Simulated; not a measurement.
System: Ga₂SbP₃, space group P6_3/mmc, 12 atoms in the cell.

Space group P6_3/mmc (No. 194). a = 5.346 Å, b = 5.346 Å, c = 11.136 Å, α = 90.00°, β = 90.00°, γ = 120.00°
```
atom  site  symmetry       x       y       z
  Ga    4f       3m.  0.6667  0.3333  0.0263
  Sb    2a      -3m.  0.0000  0.0000  0.0000
   P    6h       mm2  0.1948  0.3896  0.7500
```

DFT PBE, scalar-relativistic, plane waves, PAW, no spin polarisation, 12×12×4 k mesh, Gaussian smearing of 0.1 eV.

What will the band structure and density of states look like? The path is Γ–M–K–Γ–A–L–H–A|L–M|H–K.

A metal: bands cross the Fermi level along this path. At M the nearest levels lie 0.15 eV below and 0.86 eV above the Fermi level. The density of states at the Fermi level is about 3.9 per eV and cell (mean within 0.25 eV), or 0.32 per atom. By projected weight, the states within 0.3 eV of the Fermi level are Sb 5p (35 %), Ga 4p (25 %) and P 3p (20 %).

The structure is an invented one, so it need not be a known or stable phase.

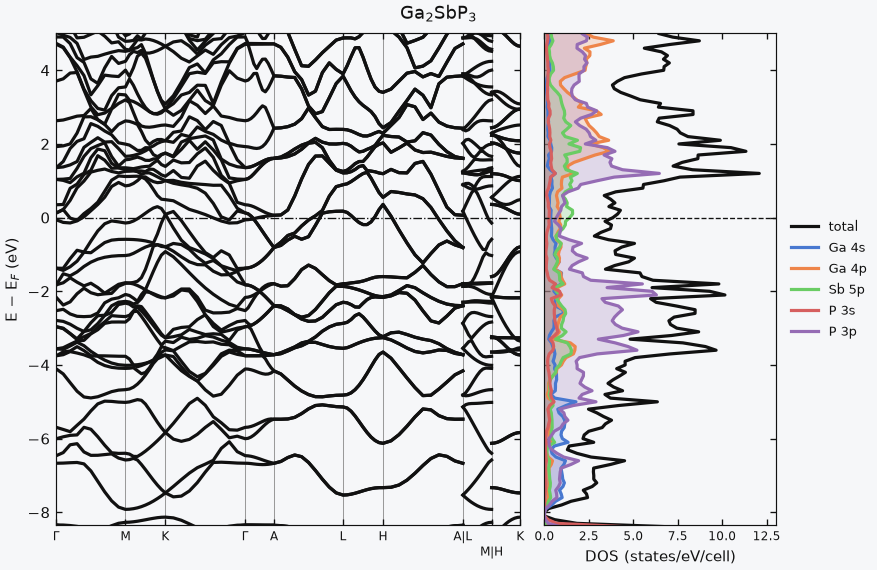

Band structure and density of states. Energies are counted from the Fermi level. The partial curves are projected on Löwdin-orthogonalised atomic shells.

Run time: the PBE single point behind this (12 atoms in its input) took 3.8 min of wall time on one thread of Intel Xeon Platinum 8375C (Ice Lake), with a peak memory of 1.6 GiB. Launch command: `dft run input.yaml --threads 1 --pin off --max-ram 2560MiB --backend cpu --events-out ev --progress --plain --runs-dir out`. The host was shared, and the program was a development build.
